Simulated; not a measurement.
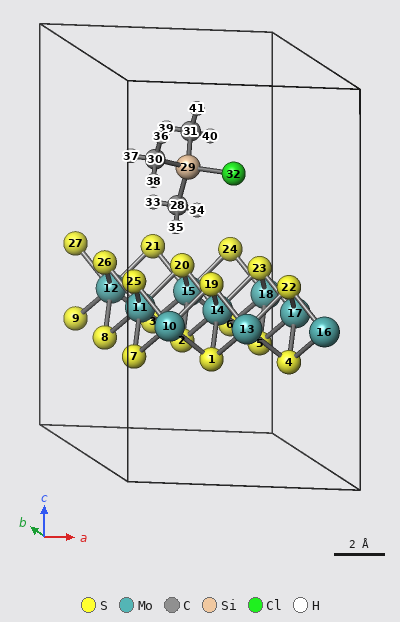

Fig. 1: The structure as given in the input (ball-and-stick view of the cell of the calculation, with the vacuum cut short, seen slightly off an axis; atoms are numbered from 1 in the order of the input). An atom can appear more than once, as a periodic image.

**Run report: Mo$_{9}$SiH$_{9}$C$_{3}$S$_{18}$Cl, geometry relaxation (part 1 of 4)**

System: Mo$_{9}$SiH$_{9}$C$_{3}$S$_{18}$Cl (slab, 41 atoms in the cell).
Method: DFT PBE+D3(BJ), scalar-relativistic, plane waves, PAW, no spin polarisation.

The structure derives from an entry of the Crystallography Open Database. The input holds or restrains some coordinates. Forces given for the steps count only the free coordinates. It belongs to a series of runs on one base structure; here: 1 SiMe3Cl a cell, inverted, over a hollow S-S-S site. Figures and captions count atoms from 1; the log counts them from 0 in places.

The input
```yaml
crystal:
  lattice:
    - [9.458846266, 0.0, 0.0]
    - [-4.729423133, 8.1916011569, 0.0]
    - [0.0, 0.0, 25.6484324097]
  atoms:
    - { symbol: S, position: [0.4444444444, 0.2222222222, 0.3119099005] }
    - { symbol: S, position: [0.4444444444, 0.5555555556, 0.3119099005] }
    - { symbol: S, position: [0.4444444444, 0.8888888889, 0.3119099005] }
    - { symbol: S, position: [0.7777777778, 0.2222222222, 0.3119099005] }
    - { symbol: S, position: [0.7777777778, 0.5555555556, 0.3119099005] }
    - { symbol: S, position: [0.7777777778, 0.8888888889, 0.3119099005] }
    - { symbol: S, position: [0.1111111111, 0.2222222222, 0.3119099005] }
    - { symbol: S, position: [0.1111111111, 0.5555555556, 0.3119099005] }
    - { symbol: S, position: [0.1111111111, 0.8888888889, 0.3119099005] }
    - { symbol: Mo, position: [0.2222222222, 0.1111111111, 0.3730446852] }
    - { symbol: Mo, position: [0.2222222222, 0.4444444444, 0.3730446852] }
    - { symbol: Mo, position: [0.2222222222, 0.7777777778, 0.3730446852] }
    - { symbol: Mo, position: [0.5555555556, 0.1111111111, 0.3730446852] }
    - { symbol: Mo, position: [0.5555555556, 0.4444444444, 0.3730446852] }
    - { symbol: Mo, position: [0.5555555556, 0.7777777778, 0.3730446852] }
    - { symbol: Mo, position: [0.8888888889, 0.1111111111, 0.3730446852] }
    - { symbol: Mo, position: [0.8888888889, 0.4444444444, 0.3730446852] }
    - { symbol: Mo, position: [0.8888888889, 0.7777777778, 0.3730446852] }
    - { symbol: S, position: [0.4444444444, 0.2222222222, 0.4341779467] }
    - { symbol: S, position: [0.4444444444, 0.5555555556, 0.4341779467] }
    - { symbol: S, position: [0.4444444444, 0.8888888889, 0.4341779467] }
    - { symbol: S, position: [0.7777777778, 0.2222222222, 0.4341779467] }
    - { symbol: S, position: [0.7777777778, 0.5555555556, 0.4341779467] }
    - { symbol: S, position: [0.7777777778, 0.8888888889, 0.4341779467] }
    - { symbol: S, position: [0.1111111111, 0.2222222222, 0.4341779467] }
    - { symbol: S, position: [0.1111111111, 0.5555555556, 0.4341779467] }
    - { symbol: S, position: [0.1111111111, 0.8888888889, 0.4341779467] }
    - { symbol: C, position: [0.3814380703, 0.4427382999, 0.5414242671] }
    - { symbol: Si, position: [0.4054622774, 0.3865719647, 0.6092880637] }
    - { symbol: C, position: [0.2031122712, 0.2255143266, 0.6344319006] }
    - { symbol: C, position: [0.4864205811, 0.5706129031, 0.6520041246] }
    - { symbol: Cl, position: [0.5685737234, 0.2977652402, 0.6092880637] }
    - { symbol: H, position: [0.2949921993, 0.4897920048, 0.5414398626] }
    - { symbol: H, position: [0.5017153735, 0.5384420626, 0.5264993784] }
    - { symbol: H, position: [0.3333333333, 0.3333333333, 0.5160542956] }
    - { symbol: H, position: [0.217452133, 0.1921732456, 0.6747618507] }
    - { symbol: H, position: [0.116704738, 0.2726133914, 0.6344280017] }
    - { symbol: H, position: [0.1550554565, 0.11616606, 0.6090385358] }
    - { symbol: H, position: [0.3999459568, 0.617632588, 0.6519963268] }
    - { symbol: H, position: [0.606669131, 0.6662826458, 0.6370480449] }
    - { symbol: H, position: [0.5006741829, 0.5371697622, 0.6923301758] }
basis:
  ecutwfc: 420
kpoints:
  mp_grid: { grid: [2, 2, 1] }
hamiltonian:
  xc: pbe
  dispersion: d3bj
scf:
  occupations: { method: gaussian, width: 0.05 }
output:
  forces: true
  eigenvalues: true
  write_density: true
  write_potential: true
  elf: true
  volumetric_format: npy
relax:
  adjacent_minimum: "off"
  f_tol: 0.04
  max_steps: 100
  constraints: [{ sites: [0, 1, 2, 3, 4, 5, 6, 7, 8] }]
efield:
  axis: 3
  dipole_correction: true
  ramp_width: 0.04
```

Machine: 8 threads of AMD EPYC (Zen 3), 32 GiB of memory available, shared host.

Run as:
```bash
dft run input.yaml --threads 8 --pin off --max-ram 20480MiB --backend cpu --events-out ev --progress --plain --runs-dir out
```

What the program printed
```
Engine: dft, x86_64-unknown-linux-gnu
Pseudopotentials: kind: paw
Pseudopotential: S, paw, valence charge 6, recommended cutoff 420 eV (normal), S.paw
Pseudopotential: Mo, paw, valence charge 14, recommended cutoff 420 eV (normal), Mo.paw
Pseudopotential: C, paw, valence charge 4, recommended cutoff 420 eV (normal), C.paw
Pseudopotential: Si, paw, valence charge 4, recommended cutoff 420 eV (normal), Si.paw
Pseudopotential: Cl, paw, valence charge 7, recommended cutoff 420 eV (normal), Cl.paw
Pseudopotential: H, paw, valence charge 1, recommended cutoff 420 eV (normal), H.paw
Functional definition: PBE
  parameter kappa = 0.804
  parameter beta = 0.06672455060314922
  exchange = pbe_x(kappa = kappa, mu = beta*pi^2/3)
  correlation = pbe_c(beta = beta)
Crystal: 41 atoms, lattice volume = 1987.320 Å³
Basis set: ecut = 420 eV, 38797 PW (Γ), exchange–correlation on 128×128×360 points (8 copies of the dense FFT grid, shifted against one another)
Bands: 174, of which v1, the nominal top of the filled ones, is band 133 counted from 1 (132 counted from 0)
Symmetry: 1 space group operations
Space group: P1 (ITA 1), of the structure as read, at distance tolerance 1.3e-4 Å
k-points: 4
Non-local potential: S, projectors of the file, l = 0: 2, l = 1: 2, l = 2: 2
Non-local potential: Mo, projectors of the file, l = 0: 3, l = 1: 2, l = 2: 2, l = 3: 1
Non-local potential: C, projectors of the file, l = 0: 2, l = 1: 2, l = 2: 1
Non-local potential: Si, projectors of the file, l = 0: 2, l = 1: 2, l = 2: 2
Non-local potential: Cl, projectors of the file, l = 0: 2, l = 1: 2, l = 2: 2
Non-local potential: H, projectors of the file, l = 0: 2, l = 1: 1
PAW form: soft (Blöchl's): semilocal exchange-correlation on the pseudo side does not see the compensation charge
PAW one-centre angular grid: S, 110 points (default); XC on 64 Gauss nodes
PAW one-centre angular grid: Mo, 590 points (default); XC on 64 Gauss nodes
PAW one-centre angular grid: C, 110 points (default); XC on 64 Gauss nodes
PAW one-centre angular grid: Si, 110 points (default); XC on 64 Gauss nodes
PAW one-centre angular grid: Cl, 110 points (default); XC on 64 Gauss nodes
PAW one-centre angular grid: H, 110 points (default); XC on 64 Gauss nodes
Initial density: superposition of atomic densities (neutral atoms: chi_scale 0, normalization atom), corrected by the library's trained network
Initial wavefunctions: pseudopotential atomic-orbital guess
Functional: x = pbe(κ = 0.804, μ = 0.2195149727645171), c = pbe(β = 0.06672455060314922)
SCF iter   1: F=—  HF=-63489.861967 eV  |F-HF|=—  |Δ(HF+E_count)|=         —  Δρ=2.97e-3  dr2=1.17e-1  ethr=1.77e-3  p=0.196 e·Å  D=1.79e-2 V/Å  ΔV_dip=-0.46 eV  dr2_dipole=5.90e-3  V_vac-E_F(+/−)=4.76/5.21 eV  ⟨swp⟩=7.0  Hψ=3225  notcnv=0  defer=7
efield: sawtooth ramp at fractional position 0.9821 (placed from the atoms, in the widest stretch of the axis that holds none; the zero of the levels goes with the place), width 0.0400; the density the first Hamiltonian is built on has a dipole p = 0.196 e·Å; the dipole correction subtracts the counter field D = 1.79e-2 V/Å, which shifts the + side's vacuum level by -0.46 eV against the − side's; the planar-averaged density in the ramp window peaks in size at 3.8e-5 e/Å³
preconditioner: auto → Resta (q_TF=auto, 1.951 Å⁻¹)  ε∞=2.8  [insulator: Δε(μ)=1.776 eV  Ē_g=8.553 eV  σ=0.050 eV  W_gap=1.00  n_scr=224 (ndim 8)  ℏωp=11.6 eV  f_vac=0.661  D(μ)=0.00/eV (n_scr^D=0)  ε∞_Penn≈2.8  vacuum switching on, ρ_ref=5.3e-3 e/Å³]
SCF iter   2: F=—  HF=-63489.902535 eV  |F-HF|=—  |Δ(HF+E_count)|=   4.06e-2  Δρ=1.67e-3  dr2=4.79e-2  ethr=4.39e-5  p=0.108 e·Å  D=9.88e-3 V/Å  ΔV_dip=-0.25 eV  dr2_dipole=6.43e-5  V_vac-E_F(+/−)=4.83/5.09 eV  ⟨swp⟩=2.0  Hψ=1216  notcnv=0  defer=63
SCF iter   3: F=—  HF=-63489.930201 eV  |F-HF|=—  |Δ(HF+E_count)|=   2.77e-2  Δρ=1.19e-3  dr2=7.40e-2  ethr=1.80e-5  p=0.105 e·Å  D=9.60e-3 V/Å  ΔV_dip=-0.25 eV  dr2_dipole=4.11e-3  V_vac-E_F(+/−)=4.88/5.12 eV  ⟨swp⟩=2.0  Hψ=898  notcnv=0  defer=63
SCF iter   4: F=—  HF=-63489.929504 eV  |F-HF|=—  |Δ(HF+E_count)|=   6.97e-4  Δρ=4.63e-4  dr2=1.14e-2  ethr=1.80e-5  p=0.064 e·Å  D=5.81e-3 V/Å  ΔV_dip=-0.15 eV  dr2_dipole=1.57e-5  V_vac-E_F(+/−)=4.90/5.05 eV  ⟨swp⟩=2.0  Hψ=887  notcnv=0  defer=63
SCF iter   5: F=—  HF=-63489.930039 eV  |F-HF|=—  |Δ(HF+E_count)|=   5.35e-4  Δρ=2.00e-4  dr2=1.92e-3  ethr=4.27e-6  p=0.060 e·Å  D=5.45e-3 V/Å  ΔV_dip=-0.14 eV  dr2_dipole=2.28e-5  V_vac-E_F(+/−)=4.89/5.03 eV  ⟨swp⟩=2.0  Hψ=836  notcnv=0  defer=120
SCF iter   6: F=—  HF=-63489.929896 eV  |F-HF|=—  |Δ(HF+E_count)|=   1.42e-4  Δρ=7.74e-5  dr2=1.76e-4  ethr=7.23e-7  p=0.061 e·Å  D=5.57e-3 V/Å  ΔV_dip=-0.14 eV  dr2_dipole=9.54e-6  V_vac-E_F(+/−)=4.89/5.03 eV  ⟨swp⟩=2.0  Hψ=830  notcnv=0  defer=120
SCF iter   7: F=—  HF=-63489.929928 eV  |F-HF|=—  |Δ(HF+E_count)|=   3.22e-5  Δρ=4.76e-5  dr2=1.48e-4  ethr=6.63e-8  p=0.058 e·Å  D=5.31e-3 V/Å  ΔV_dip=-0.14 eV  dr2_dipole=1.60e-5  V_vac-E_F(+/−)=4.89/5.03 eV  ⟨swp⟩=2.5  Hψ=945  notcnv=0  defer=120
SCF iter   8: F=-63489.929940 eV  HF=-63489.929938 eV  |F-HF|=1.57e-6  |Δ(HF+E_count)|=   9.75e-6  Δρ=1.40e-5  dr2=3.55e-6  ethr=1.50e-8  p=0.060 e·Å  D=5.45e-3 V/Å  ΔV_dip=-0.14 eV  dr2_dipole=1.71e-8  V_vac-E_F(+/−)=4.89/5.03 eV  ⟨swp⟩=42.5  Hψ=7542  notcnv=0
SCF 1 converged in 8 iterations: F = -63489.929940 eV  dr2 = 3.55e-6
  greatest PAW one-centre occupation: 0.998 electrons in one spin orbital (limit 2), on the Mo atom at site 14 (counted from 0), in its partial waves of l = 0
relax step   1: F+E_penalty+E_count = -63489.92993978 eV  Δ(F+E_penalty+E_count) = +0.000e0 eV  max|allowed force component| = 7.704e-1 eV/Å  Δτ_max = 0.0000 Å  (8 SCF iters, dr2 threshold 4.00e-5 eV, accepted)
Initial density: handed on by an earlier stage of this run
Initial wavefunctions: those handed on with the density
iter 1 solved again at ethr=3.17e-4 eV; its pass at ethr=3.10e-3 eV (dr2=8.44e-1 eV) is discarded
SCF iter   1: F=—  HF=-63490.267382 eV  |F-HF|=—  |Δ(HF+E_count)|=         —  Δρ=8.49e-3  dr2=8.68e-1  ethr=3.17e-4  p=0.060 e·Å  D=5.45e-3 V/Å  ΔV_dip=-0.14 eV  dr2_dipole=2.01e-3  V_vac-E_F(+/−)=4.90/5.04 eV  ⟨swp⟩=2.0  Hψ=2532  notcnv=0  defer=103
efield: sawtooth ramp at fractional position 0.9821 (handed on by an earlier solve), width 0.0400; the density the first Hamiltonian is built on has a dipole p = 0.060 e·Å; the dipole correction subtracts the counter field D = 5.45e-3 V/Å, which shifts the + side's vacuum level by -0.14 eV against the − side's; the planar-averaged density in the ramp window peaks in size at 1.9e-6 e/Å³
preconditioner: auto → Resta (q_TF=auto, 1.951 Å⁻¹)  ε∞=2.8  [insulator: Δε(μ)=1.760 eV  Ē_g=8.561 eV  σ=0.050 eV  W_gap=1.00  n_scr=224 (ndim 8)  ℏωp=11.6 eV  f_vac=0.660  D(μ)=0.00/eV (n_scr^D=0)  ε∞_Penn≈2.8  vacuum switching on, ρ_ref=5.3e-3 e/Å³]
SCF iter   2: F=—  HF=-63490.085556 eV  |F-HF|=—  |Δ(HF+E_count)|=   1.82e-1  Δρ=4.04e-3  dr2=1.74e-1  ethr=3.17e-4  p=-0.011 e·Å  D=-1.00e-3 V/Å  ΔV_dip=0.03 eV  dr2_dipole=1.97e-5  V_vac-E_F(+/−)=5.06/5.03 eV  ⟨swp⟩=2.0  Hψ=849  notcnv=0  defer=103
SCF iter   3: F=—  HF=-63490.098989 eV  |F-HF|=—  |Δ(HF+E_count)|=   1.34e-2  Δρ=2.49e-3  dr2=3.89e-1  ethr=6.52e-5  p=0.028 e·Å  D=2.55e-3 V/Å  ΔV_dip=-0.07 eV  dr2_dipole=2.03e-6  V_vac-E_F(+/−)=5.00/5.07 eV  ⟨swp⟩=2.0  Hψ=1149  notcnv=0  defer=133  recentre
SCF iter   4: F=—  HF=-63490.061999 eV  |F-HF|=—  |Δ(HF+E_count)|=   3.70e-2  Δρ=6.69e-4  dr2=1.33e-2  ethr=6.52e-5  p=0.019 e·Å  D=1.72e-3 V/Å  ΔV_dip=-0.04 eV  dr2_dipole=1.09e-4  V_vac-E_F(+/−)=5.00/5.04 eV  ⟨swp⟩=3.0  Hψ=1090  notcnv=0  defer=126
SCF iter   5: F=—  HF=-63490.062343 eV  |F-HF|=—  |Δ(HF+E_count)|=   3.44e-4  Δρ=1.94e-4  dr2=1.41e-3  ethr=4.98e-6  p=0.051 e·Å  D=4.61e-3 V/Å  ΔV_dip=-0.12 eV  dr2_dipole=2.24e-5  V_vac-E_F(+/−)=4.92/5.04 eV  ⟨swp⟩=2.0  Hψ=975  notcnv=0  defer=121
SCF iter   6: F=—  HF=-63490.062233 eV  |F-HF|=—  |Δ(HF+E_count)|=   1.10e-4  Δρ=1.00e-4  dr2=4.34e-4  ethr=5.32e-7  p=0.059 e·Å  D=5.35e-3 V/Å  ΔV_dip=-0.14 eV  dr2_dipole=2.61e-6  V_vac-E_F(+/−)=4.91/5.05 eV  ⟨swp⟩=2.2  Hψ=937  notcnv=0  defer=121
SCF iter   7: F=—  HF=-63490.062213 eV  |F-HF|=—  |Δ(HF+E_count)|=   2.05e-5  Δρ=4.21e-5  dr2=6.73e-5  ethr=1.63e-7  p=0.060 e·Å  D=5.48e-3 V/Å  ΔV_dip=-0.14 eV  dr2_dipole=1.82e-7  V_vac-E_F(+/−)=4.90/5.04 eV  ⟨swp⟩=2.0  Hψ=788  notcnv=0  defer=121
SCF iter   8: F=-63490.062200 eV  HF=-63490.062216 eV  |F-HF|=1.58e-5  |Δ(HF+E_count)|=   2.83e-6  Δρ=2.52e-5  dr2=2.56e-5  ethr=1.39e-8  p=0.061 e·Å  D=5.59e-3 V/Å  ΔV_dip=-0.14 eV  dr2_dipole=2.26e-7  V_vac-E_F(+/−)=4.90/5.04 eV  ⟨swp⟩=25.5  Hψ=7231  notcnv=0
SCF 2 converged in 8 iterations: F = -63490.062200 eV  dr2 = 2.56e-5
[... from here on the iterations of each SCF are left out, up to the last one ...]
  Residual-converged pass: ⟨swp⟩=1.0  Hψ=712  notcnv=0  max |occ|·‖R‖ = 6.9e-9 eV (tolerance 1.0e-8 eV)  dr2=2.56e-5  dr2_onsite=3.82e-7  max |Δocc| = 3.6e-145
relax step   2: F+E_penalty+E_count = -63490.06219975 eV  Δ(F+E_penalty+E_count) = -1.323e-1 eV  max|allowed force component| = 4.677e-1 eV/Å  Δτ_max = 0.1941 Å  (8 SCF iters, dr2 threshold 3.71e-5 eV, accepted)
[... from here on the SCF iterations and repeated set-up lines of each step are left out, up to the last step ...]
SCF 3 converged in 9 iterations: F = -63490.111114 eV  dr2 = 4.14e-6
relax step   3: F+E_penalty+E_count = -63490.11111445 eV  Δ(F+E_penalty+E_count) = -4.891e-2 eV  max|allowed force component| = 2.290e-1 eV/Å  Δτ_max = 0.1386 Å  (9 SCF iters, dr2 threshold 1.37e-5 eV, accepted)
SCF 4 converged in 9 iterations: F = -63490.136119 eV  dr2 = 4.31e-6
relax step   4: F+E_penalty+E_count = -63490.13611856 eV  Δ(F+E_penalty+E_count) = -2.500e-2 eV  max|allowed force component| = 8.548e-2 eV/Å  Δτ_max = 0.1950 Å  (9 SCF iters, dr2 threshold 1.26e-5 eV, accepted)
SCF 5 converged in 11 iterations: F = -63490.140693 eV  dr2 = 2.28e-8
relax step   5: F+E_penalty+E_count = -63490.14069329 eV  Δ(F+E_penalty+E_count) = -4.575e-3 eV  max|allowed force component| = 6.497e-2 eV/Å  Δτ_max = 0.0952 Å  (11 SCF iters, accepted)
SCF 6 converged in 10 iterations: F = -63490.143249 eV  dr2 = 3.06e-8
relax step   6: F+E_penalty+E_count = -63490.14324945 eV  Δ(F+E_penalty+E_count) = -2.556e-3 eV  max|allowed force component| = 3.065e-2 eV/Å  Δτ_max = 0.0942 Å  (10 SCF iters, accepted)
SCF 7 converged in 10 iterations: F = -63490.144777 eV  dr2 = 9.76e-8
relax step   7: F+E_penalty+E_count = -63490.14477718 eV  Δ(F+E_penalty+E_count) = -1.528e-3 eV  max|allowed force component| = 1.887e-2 eV/Å  Δτ_max = 0.0873 Å  (10 SCF iters, accepted)
SCF 8 converged in 11 iterations: F = -63490.147296 eV  dr2 = 2.33e-8
relax step   8: F+E_penalty+E_count = -63490.14729609 eV  Δ(F+E_penalty+E_count) = -2.519e-3 eV  max|allowed force component| = 4.523e-2 eV/Å  Δτ_max = 0.1651 Å  (11 SCF iters, accepted)
SCF 9 converged in 11 iterations: F = -63490.151278 eV  dr2 = 3.88e-8
relax step   9: F+E_penalty+E_count = -63490.15127839 eV  Δ(F+E_penalty+E_count) = -3.982e-3 eV  max|allowed force component| = 6.873e-2 eV/Å  Δτ_max = 0.1950 Å  (11 SCF iters, accepted)
SCF 10 converged in 8 iterations: F = -63490.156552 eV  dr2 = 2.64e-6
relax step  10: F+E_penalty+E_count = -63490.15655211 eV  Δ(F+E_penalty+E_count) = -5.274e-3 eV  max|allowed force component| = 6.707e-2 eV/Å  Δτ_max = 0.1914 Å  (8 SCF iters, dr2 threshold 4.72e-6 eV, accepted)
SCF 11 converged in 8 iterations: F = -63490.161319 eV  dr2 = 1.38e-6
relax step  11: F+E_penalty+E_count = -63490.16131925 eV  Δ(F+E_penalty+E_count) = -4.767e-3 eV  max|allowed force component| = 1.026e-1 eV/Å  Δτ_max = 0.1973 Å  (8 SCF iters, dr2 threshold 4.28e-6 eV, accepted)
SCF 12 converged in 8 iterations: F = -63490.166669 eV  dr2 = 2.17e-6
```

Run time: the PBE+D3(BJ) relaxation behind this (41 atoms in its input) took 11 min (wall time) on 8 threads of AMD EPYC 7R43 (Zen 3). The machine was shared, and the program was a development build.
